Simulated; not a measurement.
# Run report: Ti, single-point calculation (part 1 of 2)

The run: single-point calculation of Ti (slab, 16 atoms in the cell). Method and program: DFT PBE, scalar-relativistic, plane waves, PAW, spin-polarised.

The structure derives from an entry of the Crystallography Open Database. It belongs to a series of runs on one base structure; here: the slab alone at its places under the adsorbate. Figures and captions count atoms from 1; the log counts them from 0 in places.

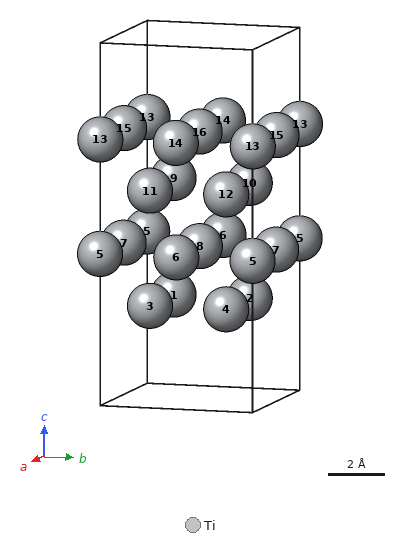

Fig. 1: The structure (spheres-only view of the cell of the calculation, with the vacuum cut short, seen slightly off an axis; atoms are numbered from 1 in the order of the input).

Input:
```yaml
crystal:
  lattice:
    - [5.74170706, 0.0, 0.0]
    - [0.0, 5.74170706, 0.0]
    - [0.0, 0.0, 27.21000018]
  atoms:
    - { symbol: Ti, position: [0.25, 0.25, 0.3675119417], spin: 0.46 }
    - { symbol: Ti, position: [0.25, 0.75, 0.3675119417], spin: 0.48 }
    - { symbol: Ti, position: [0.75, 0.25, 0.3675119417], spin: 0.48 }
    - { symbol: Ti, position: [0.75, 0.75, 0.3675119417], spin: 0.48 }
    - { symbol: Ti, position: [0.0, 0.0, 0.4421168651] }
    - { symbol: Ti, position: [0.0, 0.5, 0.4421168651] }
    - { symbol: Ti, position: [0.5, 0.0, 0.4421168651] }
    - { symbol: Ti, position: [0.5, 0.5, 0.4421168651] }
    - { symbol: Ti, position: [0.25, 0.25, 0.523357761] }
    - { symbol: Ti, position: [0.25, 0.75, 0.5214559011] }
    - { symbol: Ti, position: [0.75, 0.25, 0.5214559011] }
    - { symbol: Ti, position: [0.75, 0.75, 0.5211459158] }
    - { symbol: Ti, position: [0.0023710711, 0.0023710711, 0.5951807706] }
    - { symbol: Ti, position: [0.0023710711, 0.4976289289, 0.5951807706] }
    - { symbol: Ti, position: [0.4976289289, 0.0023710711, 0.5951807706] }
    - { symbol: Ti, position: [0.4976289289, 0.4976289289, 0.5951807706] }
basis:
  ecutwfc: 420.0
  fft_grid_basis: typed
kpoints:
  mp_grid: { grid: [5, 5, 1] }
hamiltonian:
  xc: pbe
  pseudopotentials: { kind: paw }
scf:
  occupations: { method: gaussian, width: 0.1 }
output:
  forces: true
  eigenvalues: true
  populations: true
  write_density: true
  volumetric_format: npy
efield:
  axis: 3
  dipole_correction: true
  ramp_width: 0.04
magnetization:
  spin_polarized: true
```

Hardware: 4 threads of Arm Neoverse V1, 24 GiB of memory available, shared host.

Run as:
```bash
dft run input.yaml --threads 4 --pin off --max-ram 8847MiB --backend cpu --events-out ev --progress --plain --runs-dir out
```

The program's output:
```
Engine: dft, aarch64-unknown-linux-gnu
Pseudopotentials: kind: paw
Pseudopotential: Ti, paw, valence charge 12, recommended cutoff 420 eV (normal), Ti.paw
Functional definition: PBE
  parameter kappa = 0.804
  parameter beta = 0.06672455060314922
  exchange = pbe_x(kappa = kappa, mu = beta*pi^2/3)
  correlation = pbe_c(beta = beta)
Crystal: 16 atoms, lattice volume = 897.038 Å³
Basis set: ecut = 420 eV, 17639 PW (Γ), exchange–correlation on 80×80×384 points (8 copies of the dense FFT grid, shifted against one another)
Bands: 117, of which v1, the nominal top of the filled ones, is band 96 counted from 1 (95 counted from 0)
Symmetry: 8 space group operations
k-points: 6 of 25
Non-local potential: Ti, projectors of the file, l = 0: 3, l = 1: 2, l = 2: 3, l = 3: 1
PAW form: soft (Blöchl's): semilocal exchange-correlation on the pseudo side does not see the compensation charge
PAW one-centre angular grid: Ti, 590 points (default); XC on 64 Gauss nodes
Initial density: superposition of atomic densities (neutral atoms: chi_scale 0, normalization atom)
Starting moments: Σ|m| = 1.9 μB on 4 of 16 sites
Initial wavefunctions: pseudopotential atomic-orbital guess
Functional: x = pbe(κ = 0.804, μ = 0.2195149727645171), c = pbe(β = 0.06672455060314922)
SCF iter   1: F=—  HF=-40004.646845 eV  |F-HF|=—  |Δ(HF+E_count)|=         —  Δρ=2.87e-2 (↑2.87e-2 ↓2.36e-2)  dr2=2.28e2  dr2_m=2.76e-1  M=0.370 μB ∫|m|=0.595 μB  β_m=0.37  ethr=3.10e-3  p=0.000 e·Å  D=7.23e-7 V/Å  ΔV_dip=-0.00 eV  dr2_dipole=4.42e-1  V_vac-E_F(+/−)=8.17/8.17 eV  ⟨swp⟩=8.8  Hψ=6747  notcnv=0
Mixer restart at iter 1: flushing history
efield: sawtooth ramp at fractional position 0.9613 (placed from the atoms, in the widest stretch of the axis that holds none; the zero of the levels goes with the place), width 0.0400; the density the first Hamiltonian is built on has a dipole p = 0.000 e·Å; the dipole correction subtracts the counter field D = 7.23e-7 V/Å, which shifts the + side's vacuum level by -0.00 eV against the − side's; the planar-averaged density in the ramp window peaks in size at 4.5e-6 e/Å³
preconditioner: auto → LDOS  [metal: Δε(μ)=0.025 eV  Ē_g=2.780 eV  σ=0.100 eV  W_gap=0.14  n_scr=130 (ndim 8)  ℏωp=9.9 eV  f_vac=0.602  D(μ)=22.02/eV (n_scr^D=130)]
spin=Collinear: LDOS preconditioning applied to the charge; magnetization (m = ρ↑ − ρ↓) channel mixes plain (no charge-response kernel on spin).
SCF iter   2: F=—  HF=-39988.976286 eV  |F-HF|=—  |Δ(HF+E_count)|=    1.57e1  Δρ=1.40e-2 (↑1.40e-2 ↓1.07e-2)  dr2=4.10e1  dr2_m=1.05e-1  M=0.414 μB ∫|m|=0.618 μB  β_m=0.41  ethr=3.10e-3  p=0.028 e·Å  D=5.58e-3 V/Å  ΔV_dip=-0.15 eV  dr2_dipole=2.23e-1  V_vac-E_F(+/−)=4.79/4.94 eV  ⟨swp⟩=5.0  Hψ=2865  notcnv=0  defer=117
density mixer auto → msr1: a metal under ldos (density of states about μ 3.13 of a free-electron gas's, 130 screened modes)
SCF iter   3: F=—  HF=-39988.513238 eV  |F-HF|=—  |Δ(HF+E_count)|=   4.63e-1  Δρ=1.02e-2 (↑1.02e-2 ↓9.69e-3)  dr2=4.52e1  dr2_m=2.61e-2  M=0.226 μB ∫|m|=0.461 μB  β_m=0.45  ethr=3.10e-3  p=0.035 e·Å  D=7.05e-3 V/Å  ΔV_dip=-0.19 eV  dr2_dipole=1.33e0  V_vac-E_F(+/−)=2.61/2.80 eV  ⟨swp⟩=5.1  Hψ=2832  notcnv=0  defer=104
SCF iter   4: F=—  HF=-39986.873824 eV  |F-HF|=—  |Δ(HF+E_count)|=    1.64e0  Δρ=4.03e-3 (↑4.03e-3 ↓3.79e-3)  dr2=5.17e0  dr2_m=4.84e-3  M=0.500 μB ∫|m|=0.663 μB  β_m=0.54  ethr=3.10e-3  p=0.003 e·Å  D=6.15e-4 V/Å  ΔV_dip=-0.02 eV  dr2_dipole=8.49e-1  V_vac-E_F(+/−)=3.84/3.86 eV  ⟨swp⟩=3.3  Hψ=2164  notcnv=0  defer=88
SCF iter   5: F=—  HF=-39987.077315 eV  |F-HF|=—  |Δ(HF+E_count)|=   2.03e-1  Δρ=3.96e-3 (↑3.80e-3 ↓3.96e-3)  dr2=6.94e0  dr2_m=1.70e-3  M=0.767 μB ∫|m|=0.924 μB  β_m=0.50  ethr=2.69e-3  p=-0.031 e·Å  D=-6.25e-3 V/Å  ΔV_dip=0.17 eV  dr2_dipole=5.28e-1  V_vac-E_F(+/−)=4.67/4.50 eV  ⟨swp⟩=2.8  Hψ=1863  notcnv=1  defer=88
SCF iter   6: F=—  HF=-39987.036445 eV  |F-HF|=—  |Δ(HF+E_count)|=   4.09e-2  Δρ=3.04e-3 (↑2.88e-3 ↓3.04e-3)  dr2=4.23e0  dr2_m=4.25e-3  M=0.900 μB ∫|m|=1.077 μB  β_m=0.55  ethr=2.69e-3  p=-0.027 e·Å  D=-5.49e-3 V/Å  ΔV_dip=0.15 eV  dr2_dipole=2.87e-1  V_vac-E_F(+/−)=4.59/4.44 eV  ⟨swp⟩=1.0  Hψ=1548  notcnv=0  defer=88
SCF iter   7: F=—  HF=-39986.923346 eV  |F-HF|=—  |Δ(HF+E_count)|=   1.13e-1  Δρ=1.35e-3 (↑1.07e-3 ↓1.35e-3)  dr2=1.35e-1  dr2_m=9.83e-3  M=1.238 μB ∫|m|=1.575 μB  β_m=0.45  ethr=2.20e-3  p=-0.011 e·Å  D=-2.18e-3 V/Å  ΔV_dip=0.06 eV  dr2_dipole=3.02e-3  V_vac-E_F(+/−)=4.25/4.19 eV  ⟨swp⟩=1.5  Hψ=1412  notcnv=0  defer=88
SCF iter   8: F=—  HF=-39986.975393 eV  |F-HF|=—  |Δ(HF+E_count)|=   5.20e-2  Δρ=1.70e-3 (↑1.42e-3 ↓1.70e-3)  dr2=9.54e-1  dr2_m=8.54e-3  M=1.745 μB ∫|m|=2.454 μB  β_m=0.77  ethr=7.05e-5  p=0.003 e·Å  D=6.72e-4 V/Å  ΔV_dip=-0.02 eV  dr2_dipole=2.47e-1  V_vac-E_F(+/−)=3.97/3.99 eV  ⟨swp⟩=3.8  Hψ=2340  notcnv=0  defer=87
SCF iter   9: F=—  HF=-39987.009785 eV  |F-HF|=—  |Δ(HF+E_count)|=   3.44e-2  Δρ=2.02e-3 (↑2.02e-3 ↓1.38e-3)  dr2=1.41e0  dr2_m=5.74e-3  M=1.858 μB ∫|m|=3.428 μB  β_m=0.59  ethr=7.05e-5  p=-0.024 e·Å  D=-4.94e-3 V/Å  ΔV_dip=0.13 eV  dr2_dipole=2.99e-1  V_vac-E_F(+/−)=4.33/4.20 eV  ⟨swp⟩=3.4  Hψ=2157  notcnv=0  defer=87
SCF iter  10: F=—  HF=-39987.007843 eV  |F-HF|=—  |Δ(HF+E_count)|=   1.94e-3  Δρ=1.81e-3 (↑1.81e-3 ↓9.95e-4)  dr2=6.72e-1  dr2_m=7.67e-3  M=1.650 μB ∫|m|=4.265 μB  β_m=0.85  ethr=7.05e-5  p=-0.021 e·Å  D=-4.18e-3 V/Å  ΔV_dip=0.11 eV  dr2_dipole=1.22e-1  V_vac-E_F(+/−)=4.26/4.14 eV  ⟨swp⟩=2.4  Hψ=1757  notcnv=0  defer=87
SCF iter  11: F=—  HF=-39987.012297 eV  |F-HF|=—  |Δ(HF+E_count)|=   4.45e-3  Δρ=1.21e-3 (↑1.21e-3 ↓9.19e-4)  dr2=6.64e-2  dr2_m=8.12e-3  M=1.174 μB ∫|m|=4.450 μB  β_m=0.65  ethr=7.05e-5  p=-0.019 e·Å  D=-3.88e-3 V/Å  ΔV_dip=0.11 eV  dr2_dipole=1.08e-2  V_vac-E_F(+/−)=4.16/4.05 eV  ⟨swp⟩=2.2  Hψ=1649  notcnv=0  defer=87
SCF iter  12: F=—  HF=-39987.037992 eV  |F-HF|=—  |Δ(HF+E_count)|=   2.57e-2  Δρ=1.08e-3 (↑1.08e-3 ↓4.88e-4)  dr2=7.49e-2  dr2_m=4.29e-3  M=0.790 μB ∫|m|=5.275 μB  β_m=0.51  ethr=3.46e-5  p=-0.020 e·Å  D=-4.02e-3 V/Å  ΔV_dip=0.11 eV  dr2_dipole=2.00e-2  V_vac-E_F(+/−)=4.10/3.99 eV  ⟨swp⟩=2.9  Hψ=2078  notcnv=0  defer=87
SCF iter  13: F=—  HF=-39987.046859 eV  |F-HF|=—  |Δ(HF+E_count)|=         —  Δρ=5.05e-4 (↑5.05e-4 ↓4.75e-4)  dr2=8.58e-3  dr2_m=1.81e-3  M=0.315 μB ∫|m|=5.627 μB  β_m=0.96  ethr=3.46e-5  p=-0.013 e·Å  D=-2.56e-3 V/Å  ΔV_dip=0.07 eV  dr2_dipole=4.39e-3  V_vac-E_F(+/−)=4.03/3.96 eV  ⟨swp⟩=2.2  Hψ=1813  notcnv=0  defer=87
SCF iter  14: F=—  HF=-39987.040852 eV  |F-HF|=—  |Δ(HF+E_count)|=   6.01e-3  Δρ=7.84e-4 (↑7.84e-4 ↓6.43e-4)  dr2=6.72e-3  dr2_m=3.82e-3  M=-0.070 μB ∫|m|=6.118 μB  β_m=0.98  ethr=4.47e-6  p=-0.004 e·Å  D=-8.71e-4 V/Å  ΔV_dip=0.02 eV  dr2_dipole=8.39e-5  V_vac-E_F(+/−)=3.98/3.96 eV  ⟨swp⟩=3.8  Hψ=2960  notcnv=0  defer=87
SCF iter  15: F=—  HF=-39987.048471 eV  |F-HF|=—  |Δ(HF+E_count)|=   7.62e-3  Δρ=2.82e-4 (↑2.82e-4 ↓1.61e-4)  dr2=3.14e-3  dr2_m=1.63e-4  M=0.225 μB ∫|m|=5.852 μB  β_m=0.83  ethr=3.50e-6  p=-0.005 e·Å  D=-9.13e-4 V/Å  ΔV_dip=0.02 eV  dr2_dipole=3.57e-4  V_vac-E_F(+/−)=4.02/3.99 eV  ⟨swp⟩=3.8  Hψ=2940  notcnv=0  defer=87
SCF iter  16: F=—  HF=-39987.048768 eV  |F-HF|=—  |Δ(HF+E_count)|=   2.97e-4  Δρ=1.33e-4 (↑1.33e-4 ↓9.86e-5)  dr2=1.14e-3  dr2_m=8.22e-5  M=0.253 μB ∫|m|=5.910 μB  β_m=0.86  ethr=1.64e-6  p=-0.003 e·Å  D=-5.32e-4 V/Å  ΔV_dip=0.01 eV  dr2_dipole=1.77e-4  V_vac-E_F(+/−)=4.01/4.00 eV  ⟨swp⟩=2.2  Hψ=1844  notcnv=0  defer=87
SCF iter  17: F=—  HF=-39987.048801 eV  |F-HF|=—  |Δ(HF+E_count)|=   3.38e-5  Δρ=3.63e-5 (↑3.11e-5 ↓3.63e-5)  dr2=2.00e-4  dr2_m=2.84e-6  M=0.217 μB ∫|m|=5.970 μB  β_m=0.82  ethr=5.94e-7  p=-0.001 e·Å  D=-1.59e-4 V/Å  ΔV_dip=0.00 eV  dr2_dipole=5.25e-5  V_vac-E_F(+/−)=4.00/4.00 eV  ⟨swp⟩=2.5  Hψ=1849  notcnv=0  defer=87
SCF iter  18: F=—  HF=-39987.048787 eV  |F-HF|=—  |Δ(HF+E_count)|=   1.39e-5  Δρ=3.64e-5 (↑2.99e-5 ↓3.64e-5)  dr2=4.69e-5  dr2_m=8.16e-6  M=0.208 μB ∫|m|=5.996 μB  β_m=0.84  ethr=1.04e-7  p=-0.000 e·Å  D=-2.08e-5 V/Å  ΔV_dip=0.00 eV  dr2_dipole=1.34e-5  V_vac-E_F(+/−)=4.00/4.00 eV  ⟨swp⟩=2.7  Hψ=1916  notcnv=0  defer=87
SCF iter  19: F=—  HF=-39987.048799 eV  |F-HF|=—  |Δ(HF+E_count)|=   1.13e-5  Δρ=1.72e-5 (↑9.05e-6 ↓1.72e-5)  dr2=2.97e-5  dr2_m=6.07e-7  M=0.215 μB ∫|m|=5.981 μB  β_m=0.81  ethr=2.44e-8  p=0.000 e·Å  D=1.19e-5 V/Å  ΔV_dip=-0.00 eV  dr2_dipole=7.36e-6  V_vac-E_F(+/−)=4.00/4.00 eV  ⟨swp⟩=2.6  Hψ=1861  notcnv=0  defer=87
SCF iter  20: F=—  HF=-39987.048799 eV  |F-HF|=—  |Δ(HF+E_count)|=   1.38e-7  Δρ=1.71e-5 (↑1.71e-5 ↓1.30e-5)  dr2=3.19e-6  dr2_m=1.74e-6  M=0.217 μB ∫|m|=5.968 μB  β_m=0.90  ethr=1.55e-8  p=0.000 e·Å  D=7.47e-5 V/Å  ΔV_dip=-0.00 eV  dr2_dipole=5.72e-7  V_vac-E_F(+/−)=3.99/4.00 eV  ⟨swp⟩=2.8  Hψ=1875  notcnv=0  defer=87
SCF iter  21: F=—  HF=-39987.048801 eV  |F-HF|=—  |Δ(HF+E_count)|=   2.42e-6  Δρ=4.68e-6 (↑4.26e-6 ↓4.68e-6)  dr2=1.47e-7  dr2_m=1.37e-7  M=0.213 μB ∫|m|=5.975 μB  β_m=0.95  ethr=1.66e-9  p=0.000 e·Å  D=8.48e-5 V/Å  ΔV_dip=-0.00 eV  dr2_dipole=8.62e-10  V_vac-E_F(+/−)=3.99/4.00 eV  ⟨swp⟩=3.3  Hψ=2214  notcnv=0  defer=87
SCF iter  22: F=—  HF=-39987.048801 eV  |F-HF|=—  |Δ(HF+E_count)|=   2.62e-7  Δρ=2.69e-6 (↑2.69e-6 ↓2.49e-6)  dr2=6.95e-8  dr2_m=4.16e-8  M=0.213 μB ∫|m|=5.977 μB  β_m=0.98  ethr=7.67e-11  p=0.000 e·Å  D=8.82e-5 V/Å  ΔV_dip=-0.00 eV  dr2_dipole=2.30e-9  V_vac-E_F(+/−)=3.99/4.00 eV  ⟨swp⟩=3.8  Hψ=2909  notcnv=0  defer=87
SCF iter  23: F=—  HF=-39987.048801 eV  |F-HF|=—  |Δ(HF+E_count)|=   2.23e-8  Δρ=1.40e-6 (↑1.40e-6 ↓1.40e-6)  dr2=5.03e-8  dr2_m=5.90e-9  M=0.214 μB ∫|m|=5.977 μB  β_m=0.89  ethr=3.62e-11  p=0.000 e·Å  D=8.38e-5 V/Å  ΔV_dip=-0.00 eV  dr2_dipole=7.74e-11  V_vac-E_F(+/−)=3.99/4.00 eV  ⟨swp⟩=3.3  Hψ=2938  notcnv=0  defer=87
SCF iter  24: F=-39987.048801 eV  HF=-39987.048801 eV  |F-HF|=5.41e-9  |Δ(HF+E_count)|=   3.84e-8  Δρ=6.01e-7 (↑5.76e-7 ↓6.01e-7)  dr2=1.54e-8  dr2_m=6.59e-10  M=0.214 μB ∫|m|=5.977 μB  ethr=2.62e-11  p=0.000 e·Å  D=8.20e-5 V/Å  ΔV_dip=-0.00 eV  dr2_dipole=1.53e-11  V_vac-E_F(+/−)=3.99/4.00 eV  ⟨swp⟩=18.0  Hψ=7674  notcnv=0
SCF 1 converged in 24 iterations: F = -39987.048801 eV  dr2 = 1.54e-8
  greatest PAW one-centre occupation: 0.999 electrons in one spin orbital (limit 2), on the Ti atom at site 10 (counted from 0), in its partial waves of l = 0
```

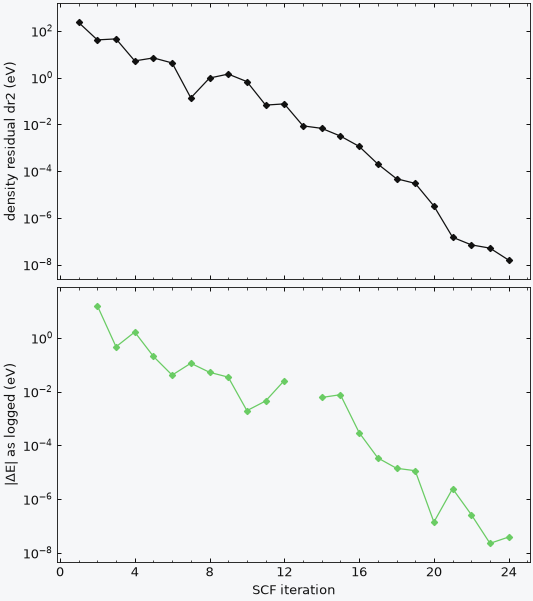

Fig. 2: Convergence of the self-consistent field: density residual dr2 and size of the energy change against the SCF iteration. The residual comes down, with one marked jump up, by a factor of about 7, at step 8.

```
WARN: an SCF from ferromagnetic starting moments (-0.46, -0.48, -0.48, -0.48, 0.00, 0.00, 0.00, 0.00, 0.00, 0.00, 0.00, 0.00, -0.36, -0.36, -0.36, -0.36 Bohr magnetons, atom by atom) was not made, by what the run has read of turns of its moments that order reads lower: the deck asks for what bars it, or types moments that do (magnetization.spin_polarized, in the input reference, names some of the keys), or the run goes by scf.lower_state_search: light, the default, which as a rule tries one only behind a close that has lost an order of both signs, or on which an open d or half-filled 4f shell of a PAW file has lost a moment that was set nearer to Hund's than to what is left; or, under a Hubbard U, one that names an f shell that the input leaves bare beside given moments, or a larger moment for a shell of low spin that is given one. standard, with a start from the atoms, tries one behind each close (in a relaxation, ahead of its steps or at their end). To set out from that order, type those moments (crystal.atoms[].spin; where shells were raised to Hund's moment, beside crystal.symmetry.detect: false) under scf.lower_state_search: light. The bands of the close that named these starting moments, or of the one ahead of a search that led to it (under cold or Methfessel-Paxton smearing those of the Gaussian ahead of it) read a cost of -7.80 meV for the turn to them, carried on from a small turn (-7.80 by the pairs of d shells alone)
SCF converged after 24 iterations
Magnetization: 0.2138 μB (96.1069 up, 95.8931 down)
Absolute magnetization: 5.9775 μB (∫|ρ↑−ρ↓|, with the PAW one-centre terms)
Spin contamination: 2.0477 ħ² per cell (⟨S²⟩ above its minimum at these occupations)
Per-site moments (μB) at R_I (Å): [(0.39925661265067025, 1.1842270753749502), (0.40253656621970646, 1.18422707537495), (0.402536566219707, 1.18422707537495), (0.4042205289987705, 1.18422707537495), (-0.08425454642641049, 1.18422707537495), (-0.08425454642641057, 1.18422707537495), (-0.08425454642641046, 1.18422707537495), (-0.08425454642641038, 1.1842270753749502), (0.08336340434446578, 1.1566493845972046), (0.08768290806377069, 1.1772898994814882), (0.08768290806377071, 1.1772898994814882), (0.09177574582930055, 1.1842321923061396), (-0.35950761975670886, 1.1566493845972046), (-0.35950761975670953, 1.1566493845972046), (-0.3595076197567085, 1.1566493845972046), (-0.35950761975670875, 1.1566493845972046)]
Free energy (F): -39987.048801 eV
Harris-Foulkes:  -39987.048801 eV  (|F-HF|=5.41e-9)
Internal energy: -39986.905305 eV  (E = F + TS)
E sigma→0 (E₀):  -39986.977053 eV
Entropy (-TS):   -0.143497 eV (-8.969 meV/atom)
Fermi energy:    1.491150 eV
Dipole field:    D = 0.000079 V/Å  (p = 0.000394 e·Å, saw-weighted, corrected)
```

Time and hardware: the PBE single point behind this (16 atoms in its input) took 1.9 min (wall time) on 4 threads of Arm Neoverse V1. The machine was shared with other jobs. The program was a development build.
